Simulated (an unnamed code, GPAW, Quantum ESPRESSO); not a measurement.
# ZrO2: valence-band photoemission, part 2 of 8

Wanted: projected DOS of ZrO2, weighted into photoemission and X-ray emission spectra, at several levels of theory.

unnamed code, Quantum ESPRESSO 7.5 and GPAW 26.7.0; DFT, LDA, plane-wave PAW, default files, scalar-relativistic (the session's first sound run).

So far: Set-up; Self-consistent run, DOS and bands.

The database entry behind the starting cell differs from later determinations by our own check (about 0.5 % short), so it need not match the best structure at ambient conditions.

**2. Self-consistent run, DOS and bands (continued)**

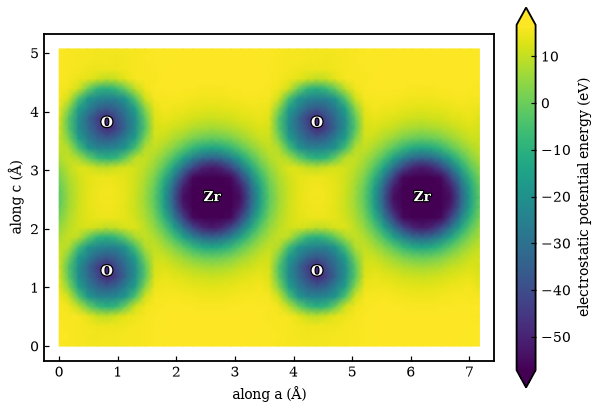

Electrostatic potential energy in the ac plane of a cell with a along [110], b along [-110] and c along [001] of the cube at fractional y = 0.000, with atoms of Zr and O within 0.2 Å of it. With pseudopotentials it is smooth inside the atoms' cores, unlike the true potential. The map starts off the cell's origin, so that atoms lie inside it.

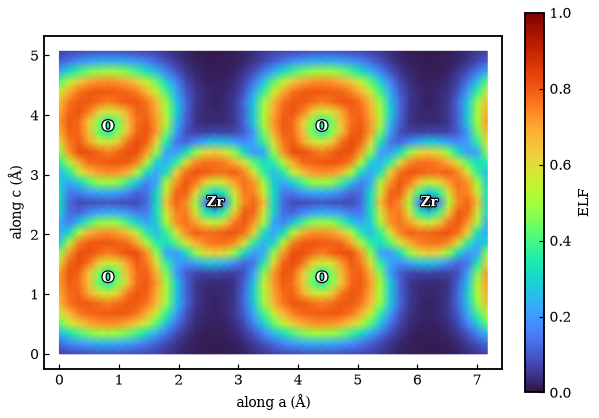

ELF in the ac plane of a cell with a along [110], b along [-110] and c along [001] of the cube at fractional y = 0.000, with atoms of Zr and O within 0.2 Å of it. It is the smooth field of the valence electrons, not physical close to the nuclei. The map starts off the cell's origin, so that atoms lie inside it.

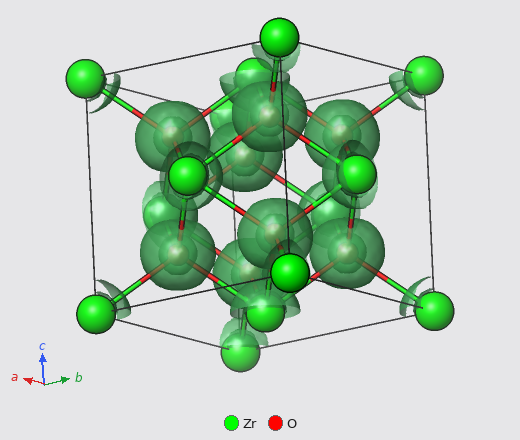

Surface of ELF = 0.74.

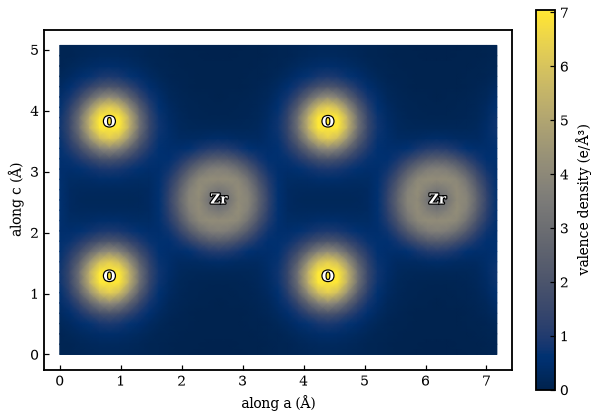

Valence density in the ac plane of a cell with a along [110], b along [-110] and c along [001] of the cube at fractional y = 0.000, with atoms of Zr and O within 0.2 Å of it. It is the smooth field of the valence electrons, not physical close to the nuclei. The map starts off the cell's origin, so that atoms lie inside it.

The spectra weight each projected shell by its atomic cross section (Dirac–Hartree–Slater) and angular factor, for unpolarised light with the analyser at 54.7° from the beam. Broadening, on top of any smearing of the DOS itself: a Gaussian of 0.1 eV and a Lorentzian of 0.2 eV plus 0 times the binding energy (full widths), Fermi edge at 300 K. Curves are cut 10 eV under the photon energy, above any shell that the free atom's threshold puts out of reach, or at the lower edge of the window: 11.2 eV at 21.2 eV, 28 eV at 40.8 eV, 28 eV at 100 eV, 28 eV at 1486.7 eV and 28 eV at 9251.7 eV. A star in tables and legends marks shells that hold the states left over by the projection (0.4 % of the filled ones), a stand-in for orbitals that the files don't project on. Dipole terms alone, which is rough above 3 keV; no background, satellites or final-state effects.

How the area divides among the shells (%):

```
shell  21.2 eV  40.8 eV  100 eV  1486.7 eV  9251.7 eV
Zr 5s      0.0      0.1     0.2        0.5        1.7
Zr 4p      0.0     23.4     9.1       72.0       85.7
Zr 4d     26.9      7.0     1.5        6.7        1.3
 O 2s      0.0      5.6    21.5       17.3       10.8
 O 2p     73.0     63.9    67.6        3.3        0.4
```

Cross sections used, in Mb an electron:

```
shell  21.2 eV  40.8 eV  100 eV  1486.7 eV  9251.7 eV
Zr 5s    0.033    0.038   0.016     2.2e-4     5.6e-6
Zr 4p        -      1.0   0.067     0.0024     2.3e-5
Zr 4d      5.5     0.79   0.029     5.6e-4     8.7e-7
 O 2s        -     0.40    0.26     9.4e-4     4.8e-6
 O 2p      2.7      1.6    0.29     6.3e-5     5.3e-8
```

At this lattice the functional leaves a pressure of -6.7 GPa, which narrows the bands against the functional's own equilibrium.

**3. With PBEsol**

This step: DFT, PBEsol, plane-wave PAW, default files, scalar-relativistic (unnamed code).

The run is repeated with PBEsol on the same cell, to see how much the levels hang on the functional.

File input.yaml:

```yaml
crystal:
  lattice:
    - [0.0, 2.535, 2.535]
    - [2.535, 0.0, 2.535]
    - [2.535, 2.535, 0.0]
  atoms:
    - { symbol: Zr, position: [0.0, 0.0, 0.0] }
    - { symbol: O, position: [0.75, 0.75, 0.75] }
    - { symbol: O, position: [0.25, 0.25, 0.25] }
kpoints:
  mp_grid: { grid: [10, 10, 10] }
  band_path:
    path:
      - [[0.0, 0.0, 0.0], [0.5, 0.0, 0.5], [0.625, 0.25, 0.625]]
      - [[0.375, 0.375, 0.75], [0.0, 0.0, 0.0], [0.5, 0.5, 0.5], [0.5, 0.25, 0.75], [0.5, 0.0, 0.5]]
    npoints: 15
scf:
  occupations: { method: fermi_dirac, width: 0.02 }
  n_extra_bands: 10
hamiltonian:
  xc: pbesol
  pseudopotentials: { kind: paw }
output:
  forces: true
  stress: true
  dos:
    projected: true
    de: 0.05
    e_range: [-30, 12]
    nscf_kmesh: { grid: [16, 16, 16] }
  fatbands: true
```

The run is started by

```sh
$ dft run input.yaml --threads 2 --pin off --max-ram 6144MiB --backend cpu --events-out ev --progress --plain --runs-dir out
```

Numbers of over 12 decimals in the logs are rounded to 6 here.

The log of the run:

```text
[...]
Crystal: 3 atoms, lattice volume = 32.581 Å³
Basis set: ecut = 420 eV, 609 PW (Γ), exchange–correlation on 48×48×48 points (8 copies of the dense FFT grid, shifted against one another)
Bands: 22, of which v1, the nominal top of the filled ones, is band 12 counted from 1 (11 counted from 0)
Symmetry: 48 space group operations
[...]
k-points: 47 of 1000
[...]
SCF iter   1: F=—  HF=-5255.645993 eV  |F-HF|=—  |Δ(HF+E_count)|=         —  Δρ=1.65e-2  dr2=7.12e-2  ethr=1.77e-3  ⟨swp⟩=5.9  Hψ=4558  notcnv=0  defer=6
[...]
SCF iter   6: F=-5255.627922 eV  HF=-5255.627922 eV  |F-HF|=3.65e-9  |Δ(HF+E_count)|=   4.47e-8  Δρ=7.39e-6  dr2=4.72e-9  ethr=4.17e-10  ⟨swp⟩=8.1  Hψ=4554  notcnv=0
SCF 1 converged in 6 iterations: F = -5255.627922 eV  dr2 = 4.72e-9
[...]
NSCF: frozen V_eff on 92 k-points
[...]
SCF converged after 6 iterations
Free energy (F): -5255.627922 eV
[...]
Internal energy: -5255.627922 eV  (E = F + TS)
E sigma→0 (E₀):  -5255.627922 eV
Fermi energy:    13.872759 eV
[...]
--- Stress (GPa, compression-positive) ---
       -0.889447      -0.000000      -0.000000
        0.000000      -0.889447       0.000000
       -0.000000       0.000000      -0.889447
  P = ⅓ Tr σ = -0.8894 GPa (-8.894 kbar)
--- Band table (eV; the first three rows and the last of 47) ---
  k-point 0: bands = [... 8 lower, 6.8550, 11.6634, 11.6634, 11.6634, 15.5272, 15.5272, 18.6648, 21.7462, ... 6 higher]
  k-point 1: bands = [... 8 lower, 7.1387, 11.4104, 11.4660, 11.4660, 15.7331, 15.7331, 19.0030, 21.3553, ... 6 higher]
  k-point 2: bands = [... 8 lower, 7.8650, 10.8440, 11.0609, 11.0609, 16.1185, 16.1185, 19.2775, 21.0432, ... 6 higher]
  k-point 46: bands = [... 8 lower, 9.5341, 10.0450, 10.7886, 12.0220, 16.5285, 16.8653, 18.4139, 18.8136, ... 6 higher]
```

It took 3.8 s on 2 threads of Arm Neoverse V1, shared host; peak memory 0.31 GiB.

This step gave:

| Property | Result |
| --- | --- |
| free energy | -5255.6279 eV |
| Fermi energy | 13.87 eV |
| pressure | -0.8894 GPa |
| gap on the k-mesh | 3.319 eV |
| gap on the path | 3.319 eV |
| least direct gap on the path | 3.751 eV |

Electronic bands along the path, in eV, zero at the valence-band maximum; v1 is the highest filled band, c1 the lowest empty one:

```
    point     v4     v3     v2     v1    c1    c2    c3
        Γ  -5.35  -0.54  -0.54  -0.54  3.32  3.32  6.46
        X  -3.20  -1.54  -1.54   0.00  3.75  4.76  5.93
        U  -3.13  -2.26  -1.23  -0.34  4.00  4.76  6.26
jump to K  -3.13  -2.26  -1.23  -0.34  4.00  4.76  6.26
        Γ  -5.35  -0.54  -0.54  -0.54  3.32  3.32  6.46
        L  -2.59  -2.52  -1.67  -1.67  3.99  3.99  6.19
        W  -2.42  -2.42  -1.41  -0.21  4.43  4.59  6.38
        X  -3.20  -1.54  -1.54   0.00  3.75  4.76  5.93
```

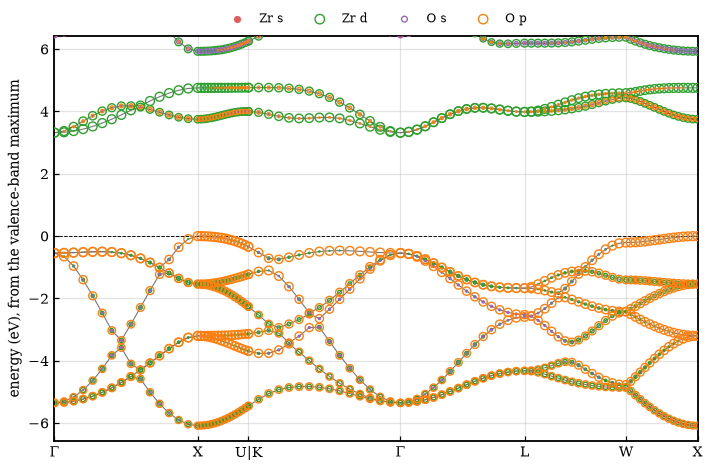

Electronic bands along the path; dots are coloured as in the legend, and their area grows with the weight.

The DOS has structure finer than the step of the table below, so its rows give means over 2.5 eV, whole bins alone (the curve runs from -28.0 to 13.6 eV). Peaks (eV: height): total -26.41: 8.00, -25.91: 16.6, -16.21: 6.07, 4.09: 6.18; O 2p -4.81: 2.95, -4.11: 2.48, -1.21: 4.33, -0.81: 2.90; Zr 4d -4.81: 1.20, 3.99: 5.34, 6.29: 2.83, 7.59: 1.93; Zr 5s -26.31: 0.0984, -17.11: 0.213, 7.09: 0.207, 9.79: 0.239; Zr 5p -16.61: 0.159, -16.21: 0.352, -4.81: 0.0715.

DOS against E, zero at the valence-band maximum; means over each step; values in states/eV/cell:

```
E (eV)   total     O 2p    Zr 4d    Zr 5s    Zr 5p     O 2s  Zr 4p
 -25.0    1.77   0.0408  0.00671  0.00517        0   0.0161   1.70
 -22.5       0        0        0        0        0        0      0
 -20.0       0        0        0        0        0        0      0
 -17.5    1.06  0.00445    0.121   0.0816   0.0444    0.810      0
 -15.0   0.536  0.00179   0.0382  0.00493   0.0277    0.462      0
 -12.5       0        0        0        0        0        0      0
 -10.0       0        0        0        0        0        0      0
  -7.5       0        0        0        0        0        0      0
  -5.0    1.65     1.17    0.411   0.0368   0.0184  0.00870      0
  -2.5    2.09     1.75    0.231   0.0362   0.0218   0.0307      0
   0.0    1.06    0.968   0.0602  0.00423  0.00765  0.00570      0
   2.5  0.0624  0.00268   0.0590   1.9e-4   1.4e-5   1.1e-4      0
   5.0    1.68    0.176     1.44   0.0121  0.00124   0.0308      0
   7.5    2.15    0.428     1.39   0.0572  0.00284    0.141      0
  10.0   0.713    0.112    0.167    0.160   5.3e-4   0.0157      0
```

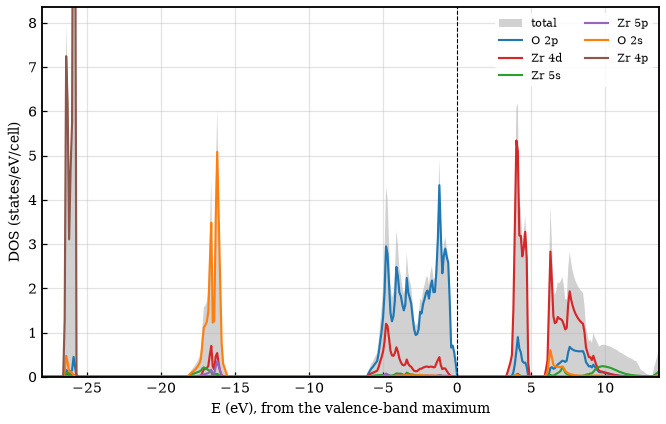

DOS against E. The peaks of deep states run off the scale.

Side by side:

```
                         quantity  this run  base run  difference
             gap on the path (eV)    3.3194    3.2792      0.0402
least direct gap on the path (eV)    3.7505    3.7009      0.0496
           gap on the k-mesh (eV)    3.3194    3.2792      0.0402
```

The two runs differ clearly in the least direct gap on the path: 3.75 eV against 3.70 eV.

At this level the gap is 3.32 eV on the path.

(Part 2 of 8 ends here.)

[Logs are printed without paths, hosts, clocks, repeated set-up lines and the standing remarks that a program may print on its own settings, such as how far it seeks lower states.]

[Hosts, paths, dates, database ids (printed as entryN), source tags and the programs' standing remarks are cut or masked in the printed files.]

[Maps of the electrostatic potential energy from the unnamed code leave out the sawtooth potential of an applied field or a dipole correction, so their vacuum need not be flat; work functions include it.]

[Peak lists hold at most the 14 tallest peaks of each spectrum; further lines can be left out.]
